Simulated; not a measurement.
# H_i (4-fold void) (+1) in a 192-atom cell of YPO4 (I4_1/amd), part 2 of 2

Wanted: the geometry of H_i (4-fold void) at charge +1 in YPO4 (I4_1/amd), and the states that it brings. We take a cell of 192 host atoms with 1 H put in.

Plane-wave PAW DFT, LDA; relaxation and single points of a defect supercell at fixed charge in a uniform background.

So far. Step 2 (Relaxing the atoms, LDA): Among the atoms that came to bonding distance: O181–H193 1.04 Å (from 1.92).

## (3) Single point

Level of this step: plane-wave PAW DFT, LDA; single point of a charged defect supercell on the structure relaxed with LDA.

This run also reports how far each state near the gap is spread.

The input, qp1.point/input.yaml:

```yaml
crystal:
  checkpoint: "../qp1.relax_smeared.run"
  host: checkpoint
total_charge: 1
basis:
  ecutwfc: 420
  xc_grid: 2
hamiltonian:
  xc: lda
kpoints:
  mp_grid: { grid: [1, 1, 1] }
scf:
  occupations: { method: fermi_dirac, width: 0.01 }
  max_iter: 100
output:
  forces: true
  eigenvalues: true
  charged_corrections:
    epsilon: [3.21, 3.21, 3.63]
    static_epsilon: [8.66, 8.66, 9.87]
    defect_position: [0.598259, 0.375, 0.5625]
  eigenstates: { localisation: true }
  populations: true
  band_densities: [{ bands: [v1, v1] }, { bands: [c1, c1] }]
  write_density: true
  write_potential: true
  volumetric_format: npy
  elf: true
checkpoint:
  write: "../qp1.point.run"
  compress: false
  write_wavefunctions: false
  write_every: 100000
```

Run with:

```console
$ dft run input.yaml --threads 4 --pin off --max-ram 15073MiB --backend cpu --events-out ev --progress --plain --runs-dir out
```

Numbers of over 12 decimals in the logs are rounded to 6 here.

What it wrote:

```text
[...]
crystal.checkpoint: the structure is that of <dir>, a `relax` run, at its step 18: its result, under lda at a charge of 1 e; 193 atoms read, 0 with a starting moment; no density is read with it (checkpoint.read); crystal.structure_sha256 for this input is
[...]
Crystal: 193 atoms, lattice volume = 2213.004 Å³
Basis set: ecut = 420 eV, 43207 PW (Γ), exchange–correlation on 192×192×160 points (8 copies of the dense FFT grid, shifted against one another)
Bands: 833, of which v1, the nominal top of the filled ones, is band 640 counted from 1 (639 counted from 0)
Symmetry: 1 space group operations
[...]
k-points: 1
[...]
SCF iter   1: F=—  HF=-214470.261610 eV  |F-HF|=—  |Δ(HF+E_count)|=         —  Δρ=1.43e-2  dr2=3.84e0  ethr=1.77e-3  ⟨swp⟩=7.0  Hψ=4101  notcnv=0  defer=37
[...]
SCF iter   9: F=-214469.185926 eV  HF=-214469.185926 eV  |F-HF|=1.11e-9  |Δ(HF+E_count)|=   5.34e-8  Δρ=1.08e-6  dr2=2.29e-8  ethr=7.81e-12  ⟨swp⟩=23.0  Hψ=8383  notcnv=0
SCF 1 converged in 9 iterations: F = -214469.185926 eV  dr2 = 2.29e-8
[...]
SCF converged after 9 iterations
Free energy (F): -214469.185926 eV
[...]
Internal energy: -214469.185926 eV  (E = F + TS)
E sigma→0 (E₀):  -214469.185926 eV
Fermi energy:    9.822083 eV
[...]
--- Forces (eV/Å), atoms counted from 1 ---
  atom   1  Y     -0.00009462     0.00039900     0.00051619
  atom   2  Y      0.00077400     0.00033551     0.00063302
  [... 109 atoms left out ...]
  atom 112  O      0.00021807     0.00067571    -0.00170209
  [... 2 atoms left out ...]
  atom 115  O      0.00036135     0.00048729     0.00006959
  [... 7 atoms left out ...]
  atom 123  Y     -0.00131236     0.00067770    -0.00014000
  [... 4 atoms left out ...]
  atom 128  P     -0.00272158     0.00144032     0.00288471
  atom 129  O      0.00117086     0.00052287     0.00016771
  [... 7 atoms left out ...]
  atom 137  O      0.00073469     0.00104652    -0.00157452
  [... 31 atoms left out ...]
  atom 169  Y     -0.00213839     0.00009740     0.00124726
  [... 4 atoms left out ...]
  atom 174  P      0.00789484     0.00622090     0.00508553
  [... 6 atoms left out ...]
  atom 181  O     -0.00503420    -0.00950848     0.00036668
  [... 11 atoms left out ...]
  atom 193  H     -0.00237356     0.00275722    -0.00309772
  max |Σ_I F_I| component: 6.71e-6 eV/Å
[...]
F Makov-Payne    = n/a  (the rows are of the electrons' constant alone; dft place-levels tells what screens the charge)
[...]
--- Band table (eV) ---
[...]
--- Löwdin populations: 193 sites ---
  site symbol       q [e]
     0      Y      9.8571
     1      Y      9.8566
  [... 109 atoms left out ...]
   111      O      6.7160
  [... 2 atoms left out ...]
   114      O      6.7192
  [... 7 atoms left out ...]
   122      Y      9.8663
  [... 4 atoms left out ...]
   127      P      2.8583
   128      O      6.7197
  [... 7 atoms left out ...]
   136      O      6.7220
  [... 31 atoms left out ...]
   168      Y      9.8627
  [... 4 atoms left out ...]
   173      P      2.8474
  [... 6 atoms left out ...]
   180      O      6.6306
  [... 11 atoms left out ...]
   192      H      0.6140
  spilling = 0.011099 (of n_electrons = 1280.000000)
--- Band densities, each state counted as filled ---
  window                                       electrons  max residual (eV)  cut levels
  bands: [v1, v1]                               2.000000             1.3e-9           0
  bands: [c1, c1]                               2.000000             4.6e-4           0
```

Wall time 2.2 min (4 threads of Arm Neoverse V1, shared host); peak memory 4.2 GiB; 8.4 min of CPU time.

The column dr2 measures how far the density is from self-consistency, as an energy; F and HF (Harris–Foulkes) agree once it is small.

States next to the filling edge at the first k-point, on the run's own zero (eigenstates.tsv). The participation number counts the atoms that a state is spread over, of 193; bands count from 0.

| spin | band | energy (eV) | occupation | participation | largest share on | share |
| --- | --- | --- | --- | --- | --- | --- |
| both | 634 | 6.721 | 2.00 | 43.0 | O36 | 0.05 |
| both | 635 | 6.752 | 2.00 | 38.8 | O65 | 0.04 |
| both | 636 | 6.756 | 2.00 | 49.1 | O15 | 0.04 |
| both | 637 | 6.760 | 2.00 | 46.1 | O70 | 0.04 |
| both | 638 | 6.764 | 2.00 | 45.8 | O12 | 0.04 |
| both | 639 | 6.853 | 2.00 | 114.8 | O20 | 0.01 |
| both | 640 | 12.791 | 0.00 | 12.8 | Y169 | 0.20 |
| both | 641 | 12.857 | 0.00 | 26.1 | Y122 | 0.14 |
| both | 642 | 12.887 | 0.00 | 37.9 | Y148 | 0.09 |
| both | 643 | 12.944 | 0.00 | 23.8 | Y123 | 0.17 |
| both | 644 | 12.971 | 0.00 | 51.6 | Y172 | 0.08 |

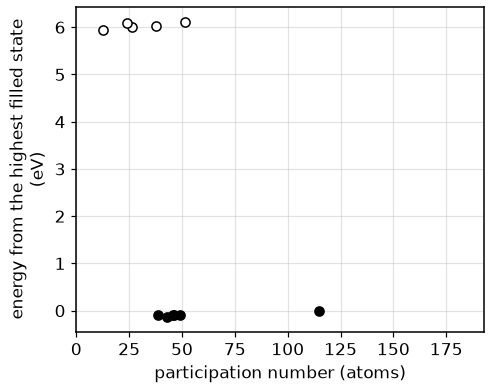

States next to the filling edge at the first k-point: energy against spread. Filled marks are occupied, open marks empty.

Under LDA at the zone centre alone, the highest filled state is spread over 115 of 193 atoms, and the lowest empty one, 5.94 eV above it, is spread over 13 of 193 atoms.

Valence electrons by atom (Löwdin), nearest atoms first, with the excess over far atoms of the same element, which can also hold differences between inequivalent host sites (the log counts sites from 0):

| atom | distance from the centre (Å) | electrons | excess |
| --- | --- | --- | --- |
| H193 | 0.81 | 0.614 | - |
| O181 | 1.56 | 6.631 | -0.078 |
| O137 | 1.65 | 6.722 | 0.013 |
| O115 | 1.91 | 6.719 | 0.011 |
| O129 | 1.92 | 6.720 | 0.011 |
| Y123 | 2.32 | 9.866 | 0.009 |
| Y169 | 2.38 | 9.863 | 0.005 |
| P128 | 2.79 | 2.858 | 0.013 |

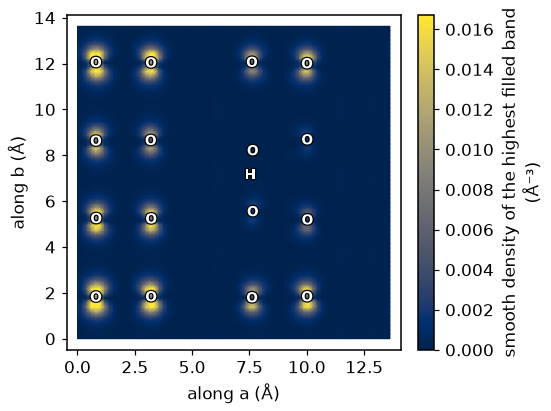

Smooth density of the highest filled band in the ab plane at fractional z = 0.563, through the centre, with atoms of O and H within 0.45 Å of it.

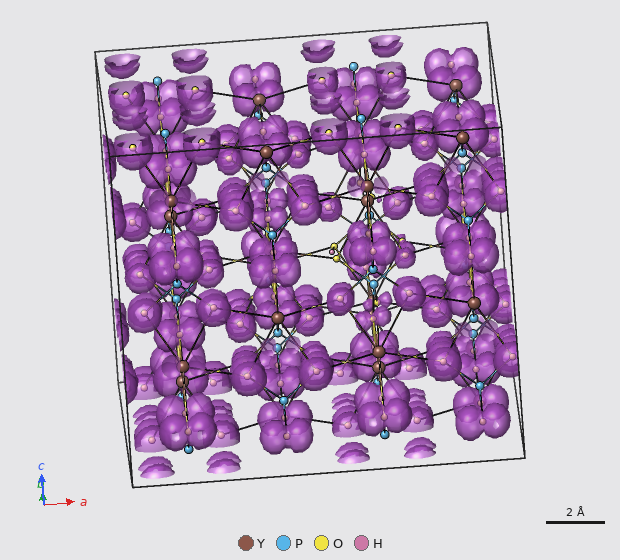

Surface of smooth density of the highest filled band = 0.0031 Å⁻³, which holds about 70 % of the integral of its size.

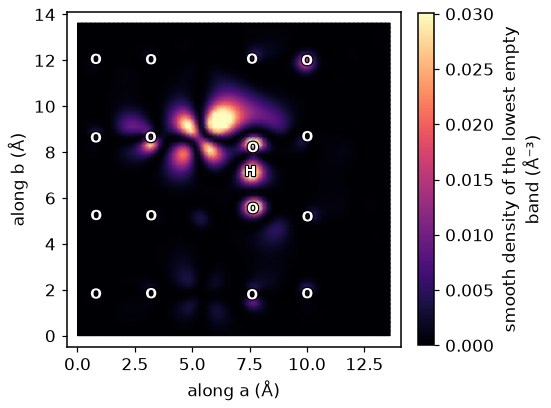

Smooth density of the lowest empty band in the ab plane at fractional z = 0.563, through the centre, with atoms of O and H within 0.45 Å of it.

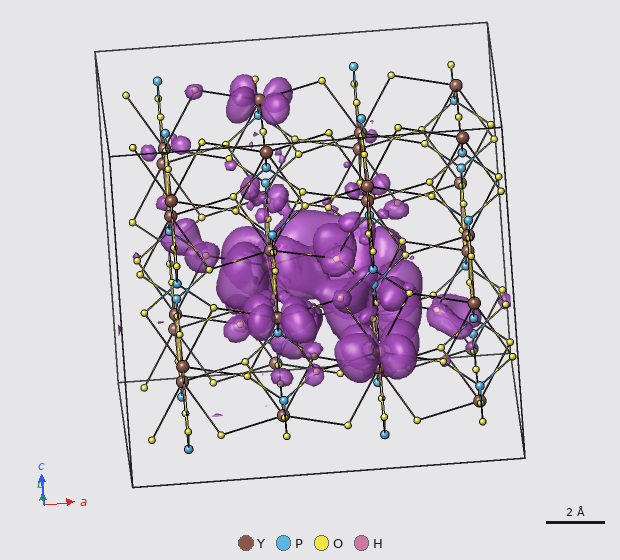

Surface of smooth density of the lowest empty band = 0.0042 Å⁻³, which holds about 70 % of the integral of its size.

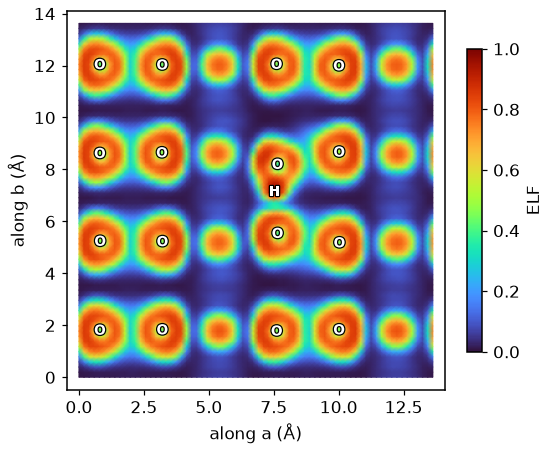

ELF in the ab plane at fractional z = 0.563, through the centre, with atoms of O and H within 0.45 Å of it. It is the smooth field of the valence electrons, not physical close to the nuclei.

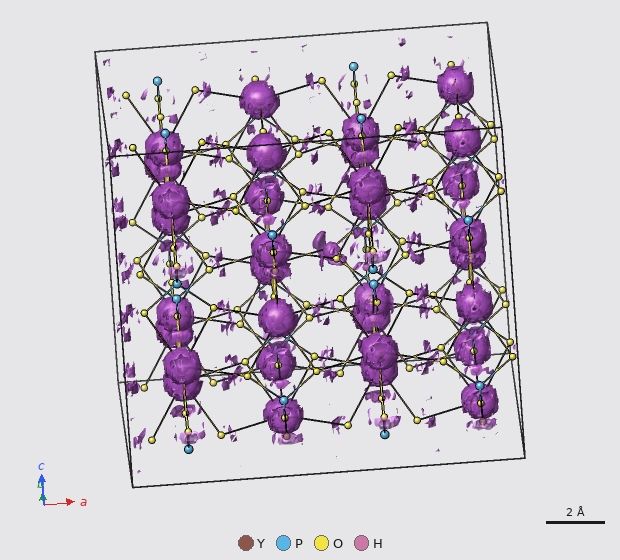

Surface of ELF = 0.85.

From the caveats of place-levels on the LDA run of this state at the zone centre alone, each cut to its opening words:

- charge +1: it parts from the run at its places by a charge that spreads by about 3.9 Å along one vector (2.4 Å or more is wide), by its potential at epsilon [3.21, 3.21, [...]
- charge +1: its only k-point is the zone centre, where a defect's energies can be off by tenths of an eV or more
- charge +1: its displacements don't fall off away from the defect: farther atoms stand 0.011 Å off the host's places

## (4) Results

```yaml
charge: +1
total_moment: none, the run has no spin polarisation
energy_gained_in_the_first_finished_relaxation_of_this_state_as_set_up: 9.95 eV, from the start as set up
largest_displacement_from_the_places_given_at_the_start: 0.81 Å
neighbours_of_h193: O 1.04, O 1.64, P 2.15, O 2.35, O 2.35, P 2.44, O 2.50 Å
highest_filled_state_at_the_first_k_point: spread over 115 of 193 atoms
lowest_empty_state_at_the_first_k_point: 5.94 eV above it, spread over 13 of 193 atoms
```

What this shows: At charge +1 the cell relaxes by 9.95 eV from its start (a figure that depends in part on that start) in its first finished relaxation; after the last one (LDA) atoms stand up to 0.81 Å from the places given at the start; at the first k-point the highest filled state is spread over 115 of 193 atoms and the lowest empty one lies 5.94 eV above it. place-levels (LDA) holds charge +1 at 0 μB. The energy fell by 9.946 eV from the randomly displaced start; against the sites as typed, H193 ends farthest off, by 0.81 Å. H193 ends 0.81 Å from where it was put, so the defect's name tells the start alone. Against a neutral run at the same places, place-levels reads the difference in charge as wide (3.90 Å where it is widest against the cell, wide from 2.36 Å); the carrier so read can be that of either run. Keep in mind: sampling at the zone centre alone can move energies of charged and open-shell states by tenths of an eV or more in cells of this size; LDA makes the gap too small and tends to spread out bound carriers.

[Logs are printed without paths, hosts, clocks, repeated set-up lines and the standing remarks that a program may print on its own settings, such as how far it seeks lower states.]

[Hosts, paths, dates, database ids (printed as entryN), source tags and the programs' standing remarks are cut or masked in the printed files.]

[A defect's name tells the site on which it was built; relaxed atoms can leave that site.]

[For some hosts the program warned that the k-mesh of the response run may be too coarse for force constants and the static dielectric constant; such warnings are not shown here.]
